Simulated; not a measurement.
# S_F (0) in a 54-atom cell of LiF (Fm-3m)

Aim: the structure, spin and electronic states of S_F in LiF (Fm-3m) with charge 0. The model is a cell of 54 host atoms with 1 F taken out and 1 S put in.

Method: plane-wave PAW DFT, PBEsol; relaxation and single points of a defect supercell.

## 1. Starting point

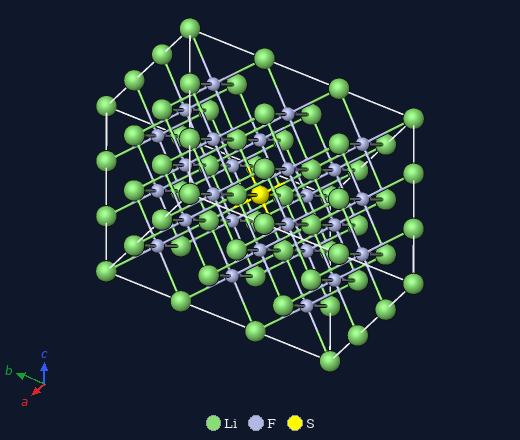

The cell as given, from a free direction (lithium green, fluorine light blue, sulfur yellow). Bonds to atoms that aren't drawn are left out. Some periodic images of atoms are drawn too.

The cell holds 54 atoms: 27 Li, 26 F and 1 S. Its edges and angles: a = 8.499 Å, b = 8.499 Å, c = 8.499 Å, α = 60.0°, β = 60.0°, γ = 60.0°. It derives from LiF (space group Fm-3m). Nearest the centre at fractional (0.500, 0.500, 0.500): S28 at 0.00 Å, Li29 at 2.00 Å, Li35 at 2.00 Å, Li51 at 2.00 Å, Li47 at 2.00 Å, Li45 at 2.00 Å, Li33 at 2.00 Å, F12 at 2.83 Å.

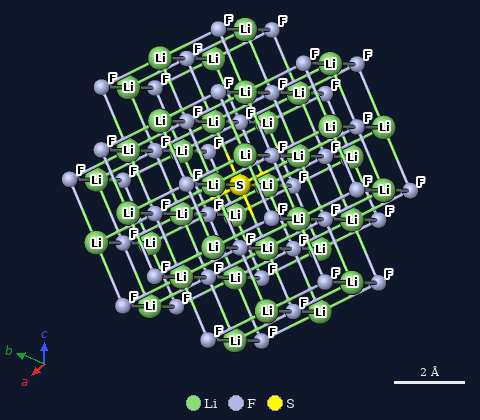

The atoms within 5 Å of the centre.

The host's dielectric constants go in as inputs: 2.09 for the electrons alone, 9.46 with the ions, from a response run on this crystal (DFPT, PBEsol) at that run's own cell.

The cell's shortest repeat is 8.5 Å.

Spin is on, and the cell's moment is fixed at 1 μB.

## 2. Relaxing the atoms, PBEsol

Random displacements of about 0.05 Å break the site symmetry at the start, so that the relaxation can reach a distorted minimum if there is one. Forces are taken at one point at (¼, ¼, ¼). The electron count is odd, so at least one spin is unpaired; this run locks the moment at 1 μB.

The input, q0_M1.relax/input.yaml:

```yaml
crystal:
  lattice:
    - [0.0, 6.00988155, 6.00988155]
    - [6.00988155, 0.0, 6.00988155]
    - [6.00988155, 6.00988155, 0.0]
  atoms:
    - { symbol: Li, position: [0.0, 0.0, 0.0] }
    - { symbol: F, position: [0.16666667, 0.16666667, 0.16666667] }
    - { symbol: Li, position: [0.0, 0.0, 0.33333333] }
    - { symbol: F, position: [0.16666667, 0.16666667, 0.5] }
    - { symbol: Li, position: [0.0, 0.0, 0.66666667] }
    - { symbol: F, position: [0.16666667, 0.16666667, 0.83333333] }
    - { symbol: Li, position: [0.0, 0.33333333, 0.0] }
    - { symbol: F, position: [0.16666667, 0.5, 0.16666667] }
    - { symbol: Li, position: [0.0, 0.33333333, 0.33333333] }
    - { symbol: F, position: [0.16666667, 0.5, 0.5] }
    - { symbol: Li, position: [0.0, 0.33333333, 0.66666667] }
    - { symbol: F, position: [0.16666667, 0.5, 0.83333333] }
    - { symbol: Li, position: [0.0, 0.66666667, 0.0] }
    - { symbol: F, position: [0.16666667, 0.83333333, 0.16666667] }
    - { symbol: Li, position: [0.0, 0.66666667, 0.33333333] }
    - { symbol: F, position: [0.16666667, 0.83333333, 0.5] }
    - { symbol: Li, position: [0.0, 0.66666667, 0.66666667] }
    - { symbol: F, position: [0.16666667, 0.83333333, 0.83333333] }
    - { symbol: Li, position: [0.33333333, 0.0, 0.0] }
    - { symbol: F, position: [0.5, 0.16666667, 0.16666667] }
    - { symbol: Li, position: [0.33333333, 0.0, 0.33333333] }
    - { symbol: F, position: [0.5, 0.16666667, 0.5] }
    - { symbol: Li, position: [0.33333333, 0.0, 0.66666667] }
    - { symbol: F, position: [0.5, 0.16666667, 0.83333333] }
    - { symbol: Li, position: [0.33333333, 0.33333333, 0.0] }
    - { symbol: F, position: [0.5, 0.5, 0.16666667] }
    - { symbol: Li, position: [0.33333333, 0.33333333, 0.33333333] }
    - { symbol: S, position: [0.5, 0.5, 0.5] }
    - { symbol: Li, position: [0.33333333, 0.33333333, 0.66666667] }
    - { symbol: F, position: [0.5, 0.5, 0.83333333] }
    - { symbol: Li, position: [0.33333333, 0.66666667, 0.0] }
    - { symbol: F, position: [0.5, 0.83333333, 0.16666667] }
    - { symbol: Li, position: [0.33333333, 0.66666667, 0.33333333] }
    - { symbol: F, position: [0.5, 0.83333333, 0.5] }
    - { symbol: Li, position: [0.33333333, 0.66666667, 0.66666667] }
    - { symbol: F, position: [0.5, 0.83333333, 0.83333333] }
    - { symbol: Li, position: [0.66666667, 0.0, 0.0] }
    - { symbol: F, position: [0.83333333, 0.16666667, 0.16666667] }
    - { symbol: Li, position: [0.66666667, 0.0, 0.33333333] }
    - { symbol: F, position: [0.83333333, 0.16666667, 0.5] }
    - { symbol: Li, position: [0.66666667, 0.0, 0.66666667] }
    - { symbol: F, position: [0.83333333, 0.16666667, 0.83333333] }
    - { symbol: Li, position: [0.66666667, 0.33333333, 0.0] }
    - { symbol: F, position: [0.83333333, 0.5, 0.16666667] }
    - { symbol: Li, position: [0.66666667, 0.33333333, 0.33333333] }
    - { symbol: F, position: [0.83333333, 0.5, 0.5] }
    - { symbol: Li, position: [0.66666667, 0.33333333, 0.66666667] }
    - { symbol: F, position: [0.83333333, 0.5, 0.83333333] }
    - { symbol: Li, position: [0.66666667, 0.66666667, 0.0] }
    - { symbol: F, position: [0.83333333, 0.83333333, 0.16666667] }
    - { symbol: Li, position: [0.66666667, 0.66666667, 0.33333333] }
    - { symbol: F, position: [0.83333333, 0.83333333, 0.5] }
    - { symbol: Li, position: [0.66666667, 0.66666667, 0.66666667] }
    - { symbol: F, position: [0.83333333, 0.83333333, 0.83333333] }
  host:
    repeats: [3, 3, 3]
    atoms:
      - { symbol: Li, position: [0.0, 0.0, 0.0] }
      - { symbol: F, position: [0.5, 0.5, 0.5] }
basis:
  ecutwfc: 420
  xc_grid: 2
hamiltonian:
  xc: pbesol
  pseudopotentials: { kind: paw, paw: { folder: soft_1 }, xc_functional: pbe }
kpoints:
  mp_grid: { grid: [1, 1, 1], shift: [0.25, 0.25, 0.25] }
magnetization:
  spin_polarized: true
  initial_magnetization: 1
  spin_locking: { lock_magnetization: hard }
scf:
  occupations: { method: fixed }
  max_iter: 80
output:
  forces: true
  charged_corrections:
    epsilon: 2.09
    static_epsilon: 9.46
    defect_position: [0.5, 0.5, 0.5]
relax:
  f_tol: 0.02
  max_steps: 80
  random_displacement: { amplitude: 0.05, seed: 8872 }
checkpoint:
  write: "../q0_M1.relax.run"
  compress: false
  write_wavefunctions: true
  write_every: 100000
```

Launch:

```bash
> dft run input.yaml --threads 4 --pin off --max-ram 7536MiB --backend cpu --events-out ev --progress --plain --runs-dir out
```

Numbers of over 12 decimals in the logs are rounded to 6 here.

Log:

```text
[... repeated set-up lines and file paths are left out, and long positions are rounded to six places ...]
Engine: dft, aarch64-unknown-linux-gnu
Pseudopotentials: kind: paw
Pseudopotential: Li, paw, valence charge 3, recommended cutoff 420 eV (normal), soft_1/Li.paw
Pseudopotential: F, paw, valence charge 7, recommended cutoff 420 eV (normal), soft_1/F.paw
Pseudopotential: S, paw, valence charge 6, recommended cutoff 420 eV (normal), soft_1/S.paw
Functional definition: PBEsol
  exchange = pbesol_x
  correlation = pbesol_c
Crystal: 54 atoms, lattice volume = 434.138 Å³
Basis set: ecut = 420 eV, 8441 PW (Γ), exchange–correlation on 120×120×120 points (8 copies of the dense FFT grid, shifted against one another)
Bands: 189, of which v1, the nominal top of the filled ones, is band 135 counted from 1 (134 counted from 0)
Symmetry: 1 space group operations
k-points: 1
Non-local potential: Li, projectors of the file, l = 0: 3, l = 1: 2, l = 2: 1
Non-local potential: F, projectors of the file, l = 0: 2, l = 1: 2, l = 2: 1
Non-local potential: S, projectors of the file, l = 0: 2, l = 1: 2, l = 2: 1
PAW form: soft (Blöchl's): semilocal exchange-correlation on the pseudo side does not see the compensation charge
PAW frozen core: F, regenerated for the run's functional, and the local potential with it (the file was generated under x = pbe(κ = 0.804, μ = 0.219515), c = pbe(β = 0.066725))
PAW frozen core: S, regenerated for the run's functional, and the local potential with it (the file was generated under x = pbe(κ = 0.804, μ = 0.219515), c = pbe(β = 0.066725))
PAW one-centre angular grid: Li, 110 points (default); XC on 64 Gauss nodes
PAW one-centre angular grid: F, 110 points (default); XC on 64 Gauss nodes
PAW one-centre angular grid: S, 110 points (default); XC on 64 Gauss nodes
Initial density: superposition of atomic densities (chi_scale 0.1, normalization cell, long waves kept (reshape's long-wave potential 0.53 eV rms))
Starting moments: Σ|m| = 1 μB on 54 of 54 sites
Initial wavefunctions: pseudopotential atomic-orbital guess
Functional: x = pbesol(κ = 0.804, μ = 0.123457), c = pbesol(β = 0.046)
SCF iter   1: F=—  HF=-27260.232588 eV  |F-HF|=—  |Δ(HF+E_count)|=         —  Δρ=4.48e-2 (↑3.72e-2 ↓4.48e-2)  dr2=3.68e1  dr2_m=2.56e-1  M=1.000 μB ∫|m|=1.026 μB  β_m=0.30  ethr=3.10e-3  ⟨swp⟩=6.0  Hψ=1152  notcnv=0  defer=102
preconditioner: auto → Resta (q_TF=auto, 2.519 Å⁻¹)  ε∞=2.9  [insulator: Δε(μ)=0.067 eV  Ē_g=18.958 eV  n_scr=112 (ndim 8)  ℏωp=26.1 eV  f_vac=0.000  ε∞_Penn≈2.9]
spin=Collinear: Resta preconditioning applied to the charge; magnetization (m = ρ↑ − ρ↓) channel mixes plain (no charge-response kernel on spin).
SCF iter   2: F=—  HF=-27254.716476 eV  |F-HF|=—  |Δ(HF+E_count)|=    5.52e0  Δρ=2.80e-2 (↑2.27e-2 ↓2.80e-2)  dr2=1.10e1  dr2_m=2.52e-1  M=1.000 μB ∫|m|=1.056 μB  β_m=0.43  ethr=3.10e-3  ⟨swp⟩=3.0  Hψ=575  notcnv=0  defer=100
SCF iter   3: F=—  HF=-27254.643951 eV  |F-HF|=—  |Δ(HF+E_count)|=   7.25e-2  Δρ=2.16e-2 (↑1.35e-2 ↓2.16e-2)  dr2=3.14e0  dr2_m=2.52e-1  M=1.000 μB ∫|m|=1.082 μB  β_m=0.43  ethr=3.10e-3  ⟨swp⟩=3.0  Hψ=603  notcnv=0  defer=103
SCF iter   4: F=—  HF=-27254.504857 eV  |F-HF|=—  |Δ(HF+E_count)|=   1.39e-1  Δρ=1.23e-2 (↑6.62e-3 ↓1.23e-2)  dr2=8.89e-1  dr2_m=1.13e-1  M=1.000 μB ∫|m|=1.064 μB  β_m=0.47  ethr=1.17e-3  ⟨swp⟩=2.0  Hψ=603  notcnv=0  defer=104
SCF iter   5: F=—  HF=-27254.543175 eV  |F-HF|=—  |Δ(HF+E_count)|=   3.83e-2  Δρ=6.87e-3 (↑2.98e-3 ↓6.87e-3)  dr2=2.24e-1  dr2_m=4.53e-2  M=1.000 μB ∫|m|=1.067 μB  β_m=0.62  ethr=3.30e-4  ⟨swp⟩=3.0  Hψ=477  notcnv=0  defer=105
SCF iter   6: F=—  HF=-27254.583904 eV  |F-HF|=—  |Δ(HF+E_count)|=   4.07e-2  Δρ=4.82e-3 (↑1.26e-3 ↓4.82e-3)  dr2=9.72e-2  dr2_m=2.07e-2  M=1.000 μB ∫|m|=1.074 μB  β_m=0.54  ethr=8.31e-5  ⟨swp⟩=2.0  Hψ=561  notcnv=0  defer=105
SCF iter   7: F=—  HF=-27254.583541 eV  |F-HF|=—  |Δ(HF+E_count)|=   3.63e-4  Δρ=1.85e-3 (↑5.70e-4 ↓1.85e-3)  dr2=1.28e-2  dr2_m=4.11e-3  M=1.000 μB ∫|m|=1.077 μB  β_m=0.57  ethr=3.61e-5  ⟨swp⟩=2.5  Hψ=373  notcnv=0  defer=105
SCF iter   8: F=—  HF=-27254.587426 eV  |F-HF|=—  |Δ(HF+E_count)|=   3.88e-3  Δρ=8.16e-4 (↑2.46e-4 ↓8.16e-4)  dr2=2.38e-3  dr2_m=8.76e-4  M=1.000 μB ∫|m|=1.082 μB  β_m=0.74  ethr=4.77e-6  ⟨swp⟩=3.0  Hψ=538  notcnv=0  defer=105
SCF iter   9: F=—  HF=-27254.588946 eV  |F-HF|=—  |Δ(HF+E_count)|=   1.52e-3  Δρ=1.58e-4 (↑1.18e-4 ↓1.58e-4)  dr2=1.92e-4  dr2_m=1.39e-5  M=1.000 μB ∫|m|=1.085 μB  β_m=0.70  ethr=8.86e-7  ⟨swp⟩=2.5  Hψ=581  notcnv=0  defer=105
SCF iter  10: F=—  HF=-27254.588923 eV  |F-HF|=—  |Δ(HF+E_count)|=   2.24e-5  Δρ=1.02e-4 (↑3.12e-5 ↓1.02e-4)  dr2=4.63e-5  dr2_m=1.18e-5  M=1.000 μB ∫|m|=1.085 μB  β_m=0.77  ethr=7.14e-8  ⟨swp⟩=2.0  Hψ=500  notcnv=0  defer=105
SCF iter  11: F=—  HF=-27254.588930 eV  |F-HF|=—  |Δ(HF+E_count)|=   7.01e-6  Δρ=5.86e-5 (↑1.74e-5 ↓5.86e-5)  dr2=1.58e-5  dr2_m=3.16e-6  M=1.000 μB ∫|m|=1.085 μB  β_m=0.72  ethr=1.72e-8  ⟨swp⟩=2.5  Hψ=450  notcnv=0  defer=105
SCF iter  12: F=—  HF=-27254.588930 eV  |F-HF|=—  |Δ(HF+E_count)|=   6.87e-7  Δρ=2.81e-5 (↑6.30e-6 ↓2.81e-5)  dr2=3.22e-6  dr2_m=8.10e-7  M=1.000 μB ∫|m|=1.086 μB  β_m=0.86  ethr=3.72e-9  ⟨swp⟩=3.5  Hψ=900  notcnv=0
SCF iter  13: F=—  HF=-27254.588930 eV  |F-HF|=—  |Δ(HF+E_count)|=   2.27e-7  Δρ=1.55e-5 (↑3.79e-6 ↓1.55e-5)  dr2=9.92e-7  dr2_m=2.34e-7  M=1.000 μB ∫|m|=1.086 μB  β_m=0.87  ethr=1.20e-9  ⟨swp⟩=3.0  Hψ=818  notcnv=0
SCF iter  14: F=—  HF=-27254.588930 eV  |F-HF|=—  |Δ(HF+E_count)|=   4.70e-8  Δρ=1.26e-5 (↑3.99e-6 ↓1.26e-5)  dr2=6.98e-7  dr2_m=1.38e-7  M=1.000 μB ∫|m|=1.086 μB  β_m=0.76  ethr=3.69e-10  ⟨swp⟩=2.5  Hψ=733  notcnv=0
SCF iter  15: F=-27254.588930 eV  HF=-27254.588930 eV  |F-HF|=2.26e-9  |Δ(HF+E_count)|=   4.55e-8  Δρ=1.68e-6 (↑9.67e-7 ↓1.68e-6)  dr2=1.85e-8  dr2_m=2.38e-9  M=1.000 μB ∫|m|=1.086 μB  ethr=2.59e-10  ⟨swp⟩=2.5  Hψ=733  notcnv=0
SCF 1 converged in 15 iterations: F = -27254.588930 eV  dr2 = 1.85e-8
  greatest PAW one-centre occupation: 1.000 electrons in one spin orbital (limit 2), on the Li atom at site 28 (counted from 0), in its partial waves of l = 0
relax step   1: F+E_penalty+E_count = -27254.58892974 eV  Δ(F+E_penalty+E_count) = +0.000e0 eV  max|allowed force component| = 2.630e0 eV/Å  Δτ_max = 0.0000 Å  (15 SCF iters, dr2 threshold 1.00e-5 eV, accepted)
[... the SCF cycles and remarks between the steps are left out from here to the last step ...]
relax step   2: F+E_penalty+E_count = -27255.61939423 eV  Δ(F+E_penalty+E_count) = -1.030e0 eV  max|allowed force component| = 1.562e0 eV/Å  Δτ_max = 0.0917 Å  (7 SCF iters, dr2 threshold 1.00e-4 eV, accepted)
relax step   3: F+E_penalty+E_count = -27256.29974834 eV  Δ(F+E_penalty+E_count) = -6.804e-1 eV  max|allowed force component| = 1.794e-1 eV/Å  Δτ_max = 0.1961 Å  (6 SCF iters, dr2 threshold 1.00e-4 eV, accepted)
relax step   4: F+E_penalty+E_count = -27256.28496389 eV  Δ(F+E_penalty+E_count) = +1.478e-2 eV  max|allowed force component| = 2.208e-1 eV/Å  Δτ_max = 0.1553 Å  (11 SCF iters, dr2 threshold 2.01e-6 eV, rejected (line search))
relax step   5: F+E_penalty+E_count = -27256.34892825 eV  Δ(F+E_penalty+E_count) = -4.918e-2 eV  max|allowed force component| = 2.786e-2 eV/Å  Δτ_max = 0.0742 Å  (10 SCF iters, accepted)
relax step   6: F+E_penalty+E_count = -27256.34988309 eV  Δ(F+E_penalty+E_count) = -9.548e-4 eV  max|allowed force component| = 1.829e-2 eV/Å  Δτ_max = 0.0059 Å  (7 SCF iters, accepted)
relax step   7: F+E_penalty+E_count = -27256.35054162 eV  Δ(F+E_penalty+E_count) = -6.585e-4 eV  max|allowed force component| = 1.637e-2 eV/Å  Δτ_max = 0.0055 Å  (7 SCF iters, accepted)
relax step   8: F+E_penalty+E_count = -27256.35179476 eV  Δ(F+E_penalty+E_count) = -1.253e-3 eV  max|allowed force component| = 2.419e-2 eV/Å  Δτ_max = 0.0241 Å  (9 SCF iters, accepted)
relax step   9: F+E_penalty+E_count = -27256.35242156 eV  Δ(F+E_penalty+E_count) = -6.268e-4 eV  max|allowed force component| = 2.304e-2 eV/Å  Δτ_max = 0.0046 Å  (7 SCF iters, dr2 threshold 4.69e-7 eV, accepted)
relax step  10: F+E_penalty+E_count = -27256.35263119 eV  Δ(F+E_penalty+E_count) = -2.096e-4 eV  max|allowed force component| = 2.409e-2 eV/Å  Δτ_max = 0.0268 Å  (9 SCF iters, dr2 threshold 4.81e-7 eV, accepted)
relax step  11: F+E_penalty+E_count = -27256.35329260 eV  Δ(F+E_penalty+E_count) = -6.614e-4 eV  max|allowed force component| = 1.128e-2 eV/Å  Δτ_max = 0.0117 Å  (7 SCF iters, dr2 threshold 5.26e-7 eV, accepted)
iter 1 solved again at ethr=2.10e-11 eV; its pass at ethr=3.10e-3 eV (dr2=5.66e-8 eV) is discarded
SCF iter   1: F=—  HF=-27256.353293 eV  |F-HF|=—  |Δ(HF+E_count)|=         —  Δρ=2.63e-6 (↑2.20e-6 ↓2.63e-6)  dr2=5.65e-8  dr2_m=1.59e-9  M=1.000 μB ∫|m|=1.084 μB  β_m=0.30  ethr=2.10e-11  ⟨swp⟩=1.0  Hψ=880  notcnv=0  defer=92
SCF iter   2: F=-27256.353293 eV  HF=-27256.353293 eV  |F-HF|=2.64e-9  |Δ(HF+E_count)|=   1.13e-8  Δρ=9.66e-7 (↑7.99e-7 ↓9.66e-7)  dr2=7.73e-9  dr2_m=5.50e-10  M=1.000 μB ∫|m|=1.084 μB  ethr=2.10e-11  ⟨swp⟩=3.0  Hψ=700  notcnv=0
SCF 12 converged in 2 iterations: F = -27256.353293 eV  dr2 = 7.73e-9
relax step  12: F+E_penalty+E_count = -27256.35329262 eV  Δ(F+E_penalty+E_count) = -2.852e-8 eV  max|allowed force component| = 1.127e-2 eV/Å  Δτ_max = 0.0000 Å  (2 SCF iters, accepted)
NSCF: frozen V_eff on 1 k-points
the band table was solved once a step of the walk had ended and its energy, with any forces and stress, was formed, with the checks that follow a solve (1821 applications of the Hamiltonian). They found nothing against the state; [...]
SCF converged after 2 iterations
Magnetization: 1.0000 μB (135.0000 up, 134.0000 down)
Absolute magnetization: 1.0809 μB (∫|ρ↑−ρ↓|, with the PAW one-centre terms)
Spin contamination: 0.0025 ħ² per cell (⟨S²⟩ above its minimum at these occupations)
Per-site moments (μB) at R_I (Å): [(6.513520065031921e-6, 0.809949), (-7.328168796247626e-5, 0.820606), (7.993600067326307e-5, 0.814833), [... 51 left out ...]
Free energy (F): -27256.353293 eV
Harris-Foulkes:  -27256.353293 eV  (|F-HF|=2.64e-9)
Internal energy: -27256.353293 eV  (E = F + TS)
E sigma→0 (E₀):  -27256.353293 eV
Fermi energy:    4.144374 (↑ 3.873866, ↓ 4.144374) eV
--- Per-component energies (eV) ---
  E_band       = -3038.746817
  E_kinetic    = 5745.160897
  E_local      = -17110.167998  (includes V_loc(G=0)·N_el)
  E_nonlocal   = 1790.699991
  E_hartree    = 5935.672791
  E_xc         = -2333.528403
  E_vxc        = -2983.746661  (∫ρ·V_xc dr)
  E_paw        = -6360.236703  (= ΣΔE_a)
  E_vpaw       = -2352.064680  (= ΣTr[D̂ρ^β])
  E_aug_tail   = 0.025646  (compensation charges beyond the density's cutoff)
  E_ewald      = -14925.144973
  E_core_change = 1.165459  (= ΣΔE_core)
  E_smearing   = -0.000000  (= −TS)
  E_closure    = -0.000000  (closes the sum)
  Σ components = -27256.353293   (vs F -27256.353293, Δ=0.00e0)
--- Forces (eV/Å), atoms counted from 1 ---
  atom   1  Li     0.00025136     0.00040762    -0.00025689
  atom   2  F      0.00132085    -0.00354843     0.00115803
  [... 7 atoms left out ...]
  atom  10  F     -0.00408225    -0.00438208    -0.00598379
  [... 13 atoms left out ...]
  atom  24  F      0.00087603    -0.00560651     0.00030067
  [... 3 atoms left out ...]
  atom  28  S     -0.00202493    -0.00171020     0.00413751
  atom  29  Li     0.00230649    -0.01046647    -0.00275679
  [... 2 atoms left out ...]
  atom  32  F     -0.00117740     0.00515227    -0.00199366
  atom  33  Li     0.00849351     0.00443641    -0.01127448
  [... 1 atom left out ...]
  atom  35  Li    -0.00270480    -0.00497872     0.00182135
  [... 9 atoms left out ...]
  atom  45  Li     0.00276782     0.00613370     0.00138236
  [... 1 atom left out ...]
  atom  47  Li    -0.00723034    -0.00322573     0.00829759
  [... 3 atoms left out ...]
  atom  51  Li     0.00035423     0.01119090     0.00077615
  [... 3 atoms left out ...]
  max |Σ_I F_I| component: 8.63e-6 eV/Å
--- Band table (eV) ---
  k-point 0 ↑: bands = ["-38.9173", "-38.8968", "-38.8911", "-38.8817", [... 181 left out ...] "18.6454", "18.6501", "18.6807", "18.7536"]
  k-point 0 ↓: bands = ["-38.9167", "-38.8960", "-38.8910", "-38.8814", [... 181 left out ...] "18.6534", "18.6581", "18.7049", "18.8149"]
--- Relaxed structure (12 steps of the walk, 11 accepted, 0 SCFs on fresh bases) ---
  F+E_penalty+E_count = -27256.35329262 eV   max|allowed force component| = 1.127e-2 eV/Å
  atoms:
    - { symbol: Li, position: [-0.000365, -0.000159, -0.000278] }
    - { symbol: F, position: [0.163698, 0.166827, 0.167066] }
    [... 7 atoms left out ...]
    - { symbol: F, position: [0.161386, 0.499130, 0.498719] }
    [... 13 atoms left out ...]
    - { symbol: F, position: [0.499803, 0.155049, 0.844582] }
    [... 3 atoms left out ...]
    - { symbol: S, position: [0.499555, 0.499816, 0.499802] }
    - { symbol: Li, position: [0.326950, 0.304475, 0.682635] }
    [... 2 atoms left out ...]
    - { symbol: F, position: [0.499568, 0.844605, 0.154783] }
    - { symbol: Li, position: [0.327251, 0.682495, 0.303357] }
    [... 1 atom left out ...]
    - { symbol: Li, position: [0.327301, 0.684273, 0.685559] }
    [... 9 atoms left out ...]
    - { symbol: Li, position: [0.671752, 0.315306, 0.314012] }
    [... 1 atom left out ...]
    - { symbol: Li, position: [0.672382, 0.317289, 0.695738] }
    [... 3 atoms left out ...]
    - { symbol: Li, position: [0.672467, 0.695014, 0.316520] }
    [... 3 atoms left out ...]
```

The job ended after 97 s (4 threads of Arm Neoverse V1, shared host; peak memory 1.2 GiB; 6.3 min of CPU time).

[end of part 1 of 2]

[Logs are printed without paths, hosts, clocks, repeated set-up lines and the standing remarks that a program may print on its own settings, such as how far it seeks lower states.]

[Hosts, paths, dates, database ids (printed as entryN), source tags and the programs' standing remarks are cut or masked in the printed files.]

[A defect's name tells the site on which it was built; relaxed atoms can leave that site.]

[For some hosts the program warned that the k-mesh of the response run may be too coarse for force constants and the static dielectric constant; such warnings are not shown here.]
